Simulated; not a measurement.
# Run report: Mg₂FeH₆, geometry relaxation (part 1 of 2)

System: Mg₂FeH₆ (9 atoms in the cell).
Method: DFT r2SCAN, scalar-relativistic, plane waves, PAW, no spin polarisation.

The structure derives from an entry of the Crystallography Open Database.

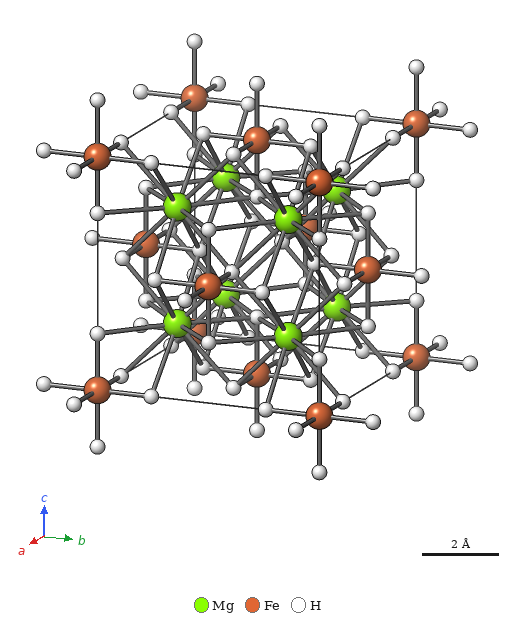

Fig. 1: The structure as given in the input (ball-and-stick view of the cell 4 times as large as that of the calculation, set on its symmetry axes, seen slightly off an axis; bonded neighbours outside the cell are drawn too).

## Key numbers

```tsv
quantity	value
outcome	converged
space group (tolerance 0.01 Å)	Fm-3m (225)
electrons treated	42
free energy	−8437.2546 eV
Fermi energy	8.071 eV
gap on the k-point mesh	2.48 eV
pressure	−0.01 GPa
final volume	64.29 Å³
largest force (length of the vector) at the end	0.001 eV/Å
final cell	a = 4.497 Å, b = 4.497 Å, c = 4.497 Å, α = 60.00°, β = 60.00°, γ = 60.00°
hardware	4 threads of Intel Xeon @ 2.50GHz (Skylake/Cascade Lake), 189 GiB of memory available, shared host
wall time	41 s (CPU time 91 s)
peak memory	0.66 GiB
```

## Input
```yaml
crystal:
  lattice:
    - [0.0, 3.215, 3.215]
    - [3.215, 0.0, 3.215]
    - [3.215, 3.215, 0.0]
  atoms:
    - { symbol: Mg, position: [0.25, 0.25, 0.25] }
    - { symbol: Mg, position: [0.75, 0.75, 0.75] }
    - { symbol: Fe, position: [0.0, 0.0, 0.0] }
    - { symbol: H, position: [0.758, 0.242, 0.242] }
    - { symbol: H, position: [0.242, 0.758, 0.242] }
    - { symbol: H, position: [0.242, 0.758, 0.758] }
    - { symbol: H, position: [0.758, 0.242, 0.758] }
    - { symbol: H, position: [0.242, 0.242, 0.758] }
    - { symbol: H, position: [0.758, 0.758, 0.242] }
basis:
  ecutwfc: 500
kpoints:
  mp_grid: { grid: [8, 8, 8] }
hamiltonian:
  xc: r2scan
scf:
  occupations: { method: gaussian, width: 0.02 }
output:
  forces: true
  stress: true
  eigenvalues: true
  write_density: true
  write_potential: true
  elf: true
  volumetric_format: npy
relax:
  adjacent_minimum: "off"
  f_tol: 0.005
  max_steps: 80
  cell: { stress_tol: 0.05 }
```

Command:
```bash
dft run input.yaml --threads 4 --pin off --max-ram 10240MiB --backend cpu --events-out ev --progress --plain --runs-dir out
```

## What the program printed
```
Engine: dft, x86_64-unknown-linux-gnu
Pseudopotentials: kind: paw
Pseudopotential: Mg, paw, valence charge 10, recommended cutoff 500 eV (meta_gga), Mg.paw
Pseudopotential: Fe, paw, valence charge 16, recommended cutoff 500 eV (meta_gga), Fe.paw
Pseudopotential: H, paw, valence charge 1, recommended cutoff 500 eV (meta_gga), H.paw
Functional definition: r2SCAN
  parameter k0 = 0.174
  parameter k1 = 0.065
  parameter a1 = 4.9479
  exchange = r2scan_x(k0 = k0, k1 = k1, a1 = a1)
  correlation = r2scan_c
Crystal: 9 atoms, lattice volume = 66.462 Å³
Basis set: ecut = 500 eV, 1687 PW (Γ), exchange–correlation on 144×144×144 points (64 copies of the dense FFT grid, shifted against one another)
Bands: 30, of which v1, the nominal top of the filled ones, is band 21 counted from 1 (20 counted from 0)
Symmetry: 48 space group operations
Space group: Fm-3m (ITA 225), of the structure as read, at distance tolerance 4.1e-5 Å
k-points: 29 of 512
Non-local potential: Mg, projectors of the file, l = 0: 3, l = 1: 2, l = 2: 1
Non-local potential: Fe, projectors of the file, l = 0: 3, l = 1: 2, l = 2: 3, l = 3: 1
Non-local potential: H, projectors of the file, l = 0: 2, l = 1: 1
PAW form: soft (Blöchl's): semilocal exchange-correlation on the pseudo side does not see the compensation charge
PAW frozen core: Mg, regenerated for the run's functional (the file was generated under x = pbe(κ = 0.804, μ = 0.2195149727645171), c = pbe(β = 0.06672455060314922))
PAW frozen core: Fe, regenerated for the run's functional (the file was generated under x = pbe(κ = 0.804, μ = 0.2195149727645171), c = pbe(β = 0.06672455060314922))
PAW one-centre angular grid: Mg, 302 points (default); XC on 224 Gauss nodes
PAW one-centre angular grid: Fe, 590 points (default); XC on 160 Gauss nodes
PAW one-centre angular grid: H, 302 points (default); XC on 160 Gauss nodes
Initial density: superposition of atomic densities (neutral atoms: chi_scale 0, normalization atom), corrected by the library's trained network
Initial wavefunctions: pseudopotential atomic-orbital guess
Functional: x = r2scan, c = r2scan; τ floored in thin density (d = 2e-4 eV/Å³)
SCF iter   1: F=—  HF=-8437.146891 eV  |F-HF|=—  |Δ(HF+E_count)|=         —  Δρ=1.46e-2  dr2=1.45e-1  dr2_τ=1.49e-1  ethr=1.77e-3  ⟨swp⟩=6.1  Hψ=3695  notcnv=0
preconditioner: auto → none  [insulator: Δε(μ)=2.358 eV  Ē_g=10.463 eV  σ=0.020 eV  W_gap=1.00  n_scr=14 (ndim 8)  ℏωp=19.3 eV  f_vac=0.003  D(μ)=0.00/eV (n_scr^D=0)  ε∞_Penn≈4.4]
SCF iter   2: F=—  HF=-8437.341148 eV  |F-HF|=—  |Δ(HF+E_count)|=   1.94e-1  Δρ=4.11e-2  dr2=1.05e0  dr2_τ=1.24e-2  ethr=3.44e-4  ⟨swp⟩=2.8  Hψ=1599  notcnv=0  defer=89  recentre
SCF iter   3: F=—  HF=-8437.234967 eV  |F-HF|=—  |Δ(HF+E_count)|=   1.06e-1  Δρ=1.19e-2  dr2=8.27e-2  dr2_τ=8.61e-4  ethr=3.44e-4  ⟨swp⟩=3.0  Hψ=1478  notcnv=0  defer=89
SCF iter   4: F=—  HF=-8437.232167 eV  |F-HF|=—  |Δ(HF+E_count)|=   2.80e-3  Δρ=5.26e-3  dr2=5.36e-3  dr2_τ=6.64e-4  ethr=1.97e-4  ⟨swp⟩=2.0  Hψ=1273  notcnv=0  defer=90
SCF iter   5: F=—  HF=-8437.234543 eV  |F-HF|=—  |Δ(HF+E_count)|=   2.38e-3  Δρ=1.07e-3  dr2=7.07e-4  dr2_τ=1.64e-5  ethr=1.28e-5  ⟨swp⟩=3.0  Hψ=1526  notcnv=0  defer=90
SCF iter   6: F=—  HF=-8437.234503 eV  |F-HF|=—  |Δ(HF+E_count)|=   4.02e-5  Δρ=2.65e-4  dr2=1.54e-5  dr2_τ=1.57e-6  ethr=1.68e-6  ⟨swp⟩=1.9  Hψ=919  notcnv=0  defer=90
SCF iter   7: F=—  HF=-8437.234515 eV  |F-HF|=—  |Δ(HF+E_count)|=   1.22e-5  Δρ=4.63e-5  dr2=3.13e-7  dr2_τ=7.17e-8  ethr=3.67e-8  ⟨swp⟩=2.2  Hψ=1248  notcnv=0  defer=90
SCF iter   8: F=—  HF=-8437.234516 eV  |F-HF|=—  |Δ(HF+E_count)|=   4.98e-7  Δρ=1.80e-5  dr2=1.56e-7  dr2_τ=5.07e-9  ethr=2.38e-10  ⟨swp⟩=13.4  Hψ=6138  notcnv=0
SCF iter   9: F=-8437.234516 eV  HF=-8437.234516 eV  |F-HF|=2.91e-10  |Δ(HF+E_count)|=   3.48e-9  Δρ=2.87e-6  dr2=3.51e-9  dr2_τ=1.35e-10  ethr=2.38e-10  ⟨swp⟩=8.2  Hψ=4546  notcnv=0
SCF 1 converged in 9 iterations: F = -8437.234516 eV  dr2 = 3.51e-9
  greatest PAW one-centre occupation: 1.000 electrons in one spin orbital (limit 2), on the Fe atom at site 2 (counted from 0), in its partial waves of l = 0
relax step   1: F+E_penalty+E_count = -8437.23451594 eV  Δ(F+E_penalty+E_count) = +0.000e0 eV  max|allowed force component| = 8.239e-2 eV/Å  Δτ_max = 0.0000 Å  P = -3.100 GPa  Ω = 66.462 Å³  (9 SCF iters, dr2 threshold 1.00e-7 eV, accepted)
Crystal: 9 atoms, lattice volume = 63.267 Å³
Basis set: ecut = 500 eV, 1639 PW (Γ), exchange–correlation on 144×144×144 points (64 copies of the dense FFT grid, shifted against one another)
Initial density: handed on by an earlier stage of this run
Initial wavefunctions: those handed on with the density
iter 1 solved again at ethr=1.16e-4 eV; its pass at ethr=3.10e-3 eV (dr2=4.85e-2 eV) is discarded
SCF iter   1: F=—  HF=-8437.192908 eV  |F-HF|=—  |Δ(HF+E_count)|=         —  Δρ=1.01e-2  dr2=4.90e-2  dr2_τ=3.78e-2  ethr=1.16e-4  ⟨swp⟩=1.4  Hψ=4273  notcnv=0
preconditioner: auto → none  [insulator: Δε(μ)=2.436 eV  Ē_g=10.755 eV  σ=0.020 eV  W_gap=1.00  n_scr=14 (ndim 8)  ℏωp=19.8 eV  f_vac=0.000  D(μ)=0.00/eV (n_scr^D=0)  ε∞_Penn≈4.4]
SCF iter   2: F=—  HF=-8437.298908 eV  |F-HF|=—  |Δ(HF+E_count)|=   1.06e-1  Δρ=2.71e-2  dr2=4.47e-1  dr2_τ=3.56e-3  ethr=1.16e-4  ⟨swp⟩=3.0  Hψ=1900  notcnv=0  recentre
SCF iter   3: F=—  HF=-8437.248219 eV  |F-HF|=—  |Δ(HF+E_count)|=   5.07e-2  Δρ=4.55e-3  dr2=8.65e-3  dr2_τ=3.63e-4  ethr=1.16e-4  ⟨swp⟩=2.9  Hψ=1849  notcnv=0  defer=87
SCF iter   4: F=—  HF=-8437.248632 eV  |F-HF|=—  |Δ(HF+E_count)|=   4.13e-4  Δρ=1.60e-3  dr2=1.10e-3  dr2_τ=9.09e-5  ethr=2.06e-5  ⟨swp⟩=2.0  Hψ=954  notcnv=0  defer=90
SCF iter   5: F=—  HF=-8437.248921 eV  |F-HF|=—  |Δ(HF+E_count)|=   2.89e-4  Δρ=9.27e-4  dr2=3.65e-4  dr2_τ=5.64e-6  ethr=2.61e-6  ⟨swp⟩=2.0  Hψ=1212  notcnv=0  defer=90
SCF iter   6: F=—  HF=-8437.248883 eV  |F-HF|=—  |Δ(HF+E_count)|=   3.81e-5  Δρ=2.36e-4  dr2=4.19e-5  dr2_τ=8.80e-7  ethr=8.69e-7  ⟨swp⟩=2.0  Hψ=1189  notcnv=0  defer=90
SCF iter   7: F=—  HF=-8437.248883 eV  |F-HF|=—  |Δ(HF+E_count)|=   2.27e-8  Δρ=1.35e-4  dr2=8.52e-6  dr2_τ=8.57e-8  ethr=9.98e-8  ⟨swp⟩=1.0  Hψ=780  notcnv=0  defer=90
SCF iter   8: F=-8437.248882 eV  HF=-8437.248882 eV  |F-HF|=1.49e-7  |Δ(HF+E_count)|=   1.03e-7  Δρ=3.84e-5  dr2=5.35e-7  dr2_τ=6.69e-9  ethr=2.14e-9  ⟨swp⟩=12.2  Hψ=6154  notcnv=0
SCF 2 converged in 8 iterations: F = -8437.248882 eV  dr2 = 5.35e-7
relax step   2: F+E_penalty+E_count = -8437.24888228 eV  Δ(F+E_penalty+E_count) = -1.437e-2 eV  max|allowed force component| = 1.201e-1 eV/Å  Δτ_max = 0.0204 Å  P = +0.769 GPa  Ω = 63.267 Å³  energy of the carried Pulay correction = +1.817e-3 eV  (8 SCF iters, dr2 threshold 9.00e-7 eV, accepted)
Crystal: 9 atoms, lattice volume = 64.273 Å³
iter 1 solved again at ethr=8.09e-5 eV; its pass at ethr=3.10e-3 eV (dr2=3.40e-2 eV) is discarded
SCF iter   1: F=—  HF=-8437.250084 eV  |F-HF|=—  |Δ(HF+E_count)|=         —  Δρ=7.17e-3  dr2=3.51e-2  dr2_τ=2.35e-3  ethr=8.09e-5  ⟨swp⟩=2.0  Hψ=4062  notcnv=0
preconditioner: auto → none  [insulator: Δε(μ)=2.542 eV  Ē_g=10.712 eV  σ=0.020 eV  W_gap=1.00  n_scr=14 (ndim 8)  ℏωp=19.7 eV  f_vac=0.005  D(μ)=0.00/eV (n_scr^D=0)  ε∞_Penn≈4.4]
SCF iter   2: F=—  HF=-8437.292784 eV  |F-HF|=—  |Δ(HF+E_count)|=   4.27e-2  Δρ=2.43e-2  dr2=3.63e-1  dr2_τ=3.60e-3  ethr=8.09e-5  ⟨swp⟩=3.0  Hψ=1984  notcnv=0  recentre
SCF iter   3: F=—  HF=-8437.252777 eV  |F-HF|=—  |Δ(HF+E_count)|=   4.00e-2  Δρ=2.24e-3  dr2=2.17e-3  dr2_τ=5.50e-5  ethr=8.09e-5  ⟨swp⟩=2.9  Hψ=1854  notcnv=0  defer=90
SCF iter   4: F=—  HF=-8437.253117 eV  |F-HF|=—  |Δ(HF+E_count)|=   3.40e-4  Δρ=4.19e-4  dr2=5.62e-5  dr2_τ=5.27e-6  ethr=5.16e-6  ⟨swp⟩=2.0  Hψ=1202  notcnv=0  defer=91
SCF iter   5: F=—  HF=-8437.253120 eV  |F-HF|=—  |Δ(HF+E_count)|=   2.84e-6  Δρ=2.23e-4  dr2=1.53e-5  dr2_τ=7.10e-7  ethr=1.34e-7  ⟨swp⟩=1.5  Hψ=841  notcnv=0  defer=91
SCF iter   6: F=-8437.253121 eV  HF=-8437.253121 eV  |F-HF|=8.19e-11  |Δ(HF+E_count)|=   4.67e-7  Δρ=1.02e-5  dr2=3.88e-8  dr2_τ=2.40e-8  ethr=2.14e-9  ⟨swp⟩=11.3  Hψ=6266  notcnv=0
SCF 3 converged in 6 iterations: F = -8437.253121 eV  dr2 = 3.88e-8
relax step   3: F+E_penalty+E_count = -8437.25312055 eV  Δ(F+E_penalty+E_count) = -4.238e-3 eV  max|allowed force component| = 1.143e-1 eV/Å  Δτ_max = 0.0221 Å  P = +0.637 GPa  Ω = 64.273 Å³  energy of the carried Pulay correction = +1.235e-3 eV  (6 SCF iters, dr2 threshold 9.00e-7 eV, accepted)
Crystal: 9 atoms, lattice volume = 64.287 Å³
iter 1 solved again at ethr=9.89e-6 eV; its pass at ethr=3.10e-3 eV (dr2=4.15e-3 eV) is discarded
SCF iter   1: F=—  HF=-8437.256272 eV  |F-HF|=—  |Δ(HF+E_count)|=         —  Δρ=2.16e-3  dr2=4.16e-3  dr2_τ=2.22e-4  ethr=9.89e-6  ⟨swp⟩=1.7  Hψ=3413  notcnv=0
preconditioner: auto → none  [insulator: Δε(μ)=2.458 eV  Ē_g=10.657 eV  σ=0.020 eV  W_gap=1.00  n_scr=14 (ndim 8)  ℏωp=19.6 eV  f_vac=0.003  D(μ)=0.00/eV (n_scr^D=0)  ε∞_Penn≈4.4]
SCF iter   2: F=—  HF=-8437.259865 eV  |F-HF|=—  |Δ(HF+E_count)|=   3.59e-3  Δρ=7.77e-3  dr2=3.69e-2  dr2_τ=4.06e-4  ethr=9.89e-6  ⟨swp⟩=2.4  Hψ=1664  notcnv=0  recentre
SCF iter   3: F=—  HF=-8437.255829 eV  |F-HF|=—  |Δ(HF+E_count)|=   4.04e-3  Δρ=9.63e-4  dr2=7.12e-4  dr2_τ=4.70e-6  ethr=9.89e-6  ⟨swp⟩=2.1  Hψ=1644  notcnv=0
SCF iter   4: F=—  HF=-8437.255776 eV  |F-HF|=—  |Δ(HF+E_count)|=   5.30e-5  Δρ=1.80e-4  dr2=6.23e-6  dr2_τ=1.06e-6  ethr=1.70e-6  ⟨swp⟩=1.0  Hψ=950  notcnv=0
SCF iter   5: F=-8437.255781 eV  HF=-8437.255781 eV  |F-HF|=2.61e-7  |Δ(HF+E_count)|=   5.09e-6  Δρ=5.19e-5  dr2=8.90e-7  dr2_τ=4.39e-8  ethr=2.14e-9  ⟨swp⟩=11.2  Hψ=7232  notcnv=0
SCF 4 converged in 5 iterations: F = -8437.255781 eV  dr2 = 8.90e-7
relax step   4: F+E_penalty+E_count = -8437.25578106 eV  Δ(F+E_penalty+E_count) = -2.661e-3 eV  max|allowed force component| = 1.607e-3 eV/Å  Δτ_max = 0.0079 Å  P = -0.002 GPa  Ω = 64.287 Å³  energy of the carried Pulay correction = +1.227e-3 eV  (5 SCF iters, dr2 threshold 9.00e-7 eV, accepted)
Initial wavefunctions: pseudopotential atomic-orbital guess (no wavefunctions were taken with the density)
iter 1 solved again at ethr=7.22e-8 eV; its pass at ethr=3.10e-3 eV (dr2=3.03e-5 eV) is discarded
SCF iter   1: F=—  HF=-8437.254634 eV  |F-HF|=—  |Δ(HF+E_count)|=         —  Δρ=1.02e-4  dr2=2.25e-6  dr2_τ=7.75e-7  ethr=7.22e-8  ⟨swp⟩=3.6  Hψ=5853  notcnv=0
preconditioner: auto → none  [insulator: Δε(μ)=2.476 eV  Ē_g=10.669 eV  σ=0.020 eV  W_gap=1.00  n_scr=14 (ndim 8)  ℏωp=19.6 eV  f_vac=0.003  D(μ)=0.00/eV (n_scr^D=0)  ε∞_Penn≈4.4]
SCF iter   2: F=—  HF=-8437.254635 eV  |F-HF|=—  |Δ(HF+E_count)|=   1.39e-6  Δρ=3.83e-5  dr2=2.86e-7  dr2_τ=1.11e-7  ethr=5.35e-9  ⟨swp⟩=2.4  Hψ=1373  notcnv=0
SCF iter   3: F=—  HF=-8437.254636 eV  |F-HF|=—  |Δ(HF+E_count)|=   1.37e-6  Δρ=1.21e-4  dr2=8.88e-6  dr2_τ=8.80e-8  ethr=6.80e-10  ⟨swp⟩=2.0  Hψ=1479  notcnv=0  recentre
SCF iter   4: F=—  HF=-8437.254635 eV  |F-HF|=—  |Δ(HF+E_count)|=   9.57e-7  Δρ=4.67e-6  dr2=6.92e-9  dr2_τ=8.84e-10  ethr=6.80e-10  ⟨swp⟩=2.0  Hψ=1479  notcnv=0
SCF iter   5: F=-8437.254635 eV  HF=-8437.254635 eV  |F-HF|=3.11e-10  |Δ(HF+E_count)|=   2.65e-9  Δρ=7.94e-7  dr2=8.20e-11  dr2_τ=7.73e-11  ethr=1.00e-12  ⟨swp⟩=5.3  Hψ=4708  notcnv=0
SCF 5 converged in 5 iterations: F = -8437.254635 eV  dr2 = 8.20e-11
relax step   5: F+E_penalty+E_count = -8437.25463537 eV  Δ(F+E_penalty+E_count) = +1.146e-3 eV  max|allowed force component| = 1.151e-3 eV/Å  Δτ_max = 0.0000 Å  P = -0.010 GPa  Ω = 64.287 Å³  stress off target by 9.87e-3 GPa  SCF on the basis re-selected at this cell (its energy is not comparable with the rows above)  (5 SCF iters)
```

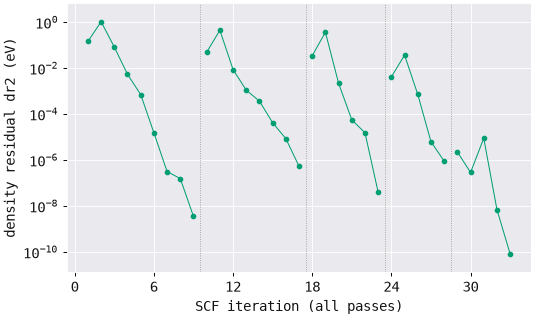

Fig. 2: Convergence of the self-consistent field: density residual dr2 against the SCF iteration. The dotted lines part the SCF passes of the relaxation: geometry steps, rejected trials and re-solves on a re-selected basis. The 5 passes take 5 to 9 iterations each, 33 in all.

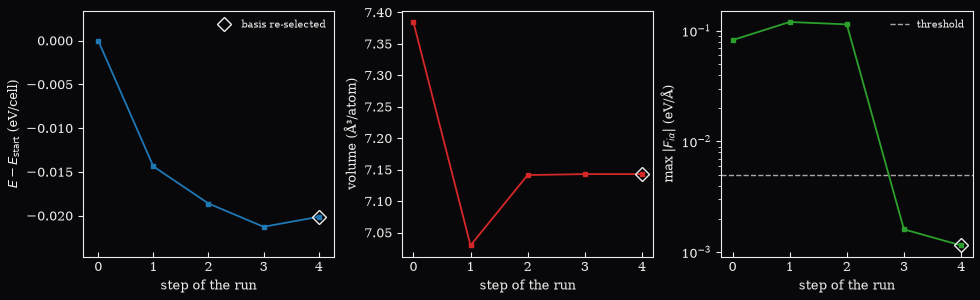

Fig. 3: Progress of the relaxation, step by step (the first geometry is step 0 here and step 1 in the log).
